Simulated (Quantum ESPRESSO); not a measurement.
# Holding the magnetic moment of FePt

Tetraferroplatinum (FePt) (space group P4/mmm, No. 123); a = 2.724 Å and c = 3.720 Å. The total spin moment was held at a series of values (the cell holds 2 atoms), computed with PBEsol in Quantum ESPRESSO (a plane-wave cutoff of 544 eV and 10 × 10 × 10 k-points). The second plot shows the slope dE/dM, which is the magnetic field needed to hold each moment. Energies count from the state without a moment.

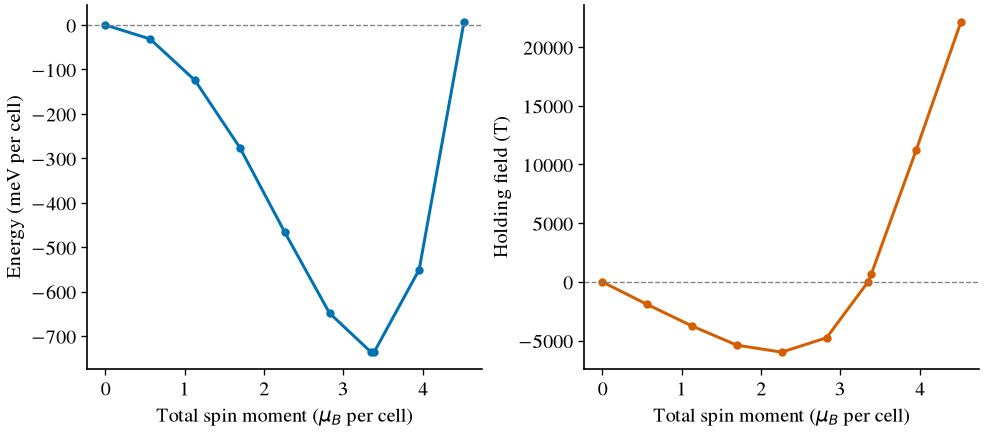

The energy falls as soon as a moment forms, so the state without spin is unstable, as by Stoner's criterion. A run with a free moment settles at 3.35 μB per cell, where the slope vanishes. The lowest point of the curve is 736 meV below the state without spin. Holding 4.52 μB would take about 22000 T, far more than any laboratory magnet gives. The real crystal is a ferromagnet.

Measured cost of this study's runs, whether or not they are used above (Quantum ESPRESSO's pw.x, SCF, PBEsol, spin-polarised, FePt, 2 atoms, k-mesh 10×10×10, cutoff 544.2 eV): 10 runs, 65 s to 1.8 min each, on 2 MPI ranks of Intel Xeon Platinum 8259CL at 2.50GHz (Skylake/Cascade Lake), shared host.

[This study's Quantum ESPRESSO runs used version 7.5.]
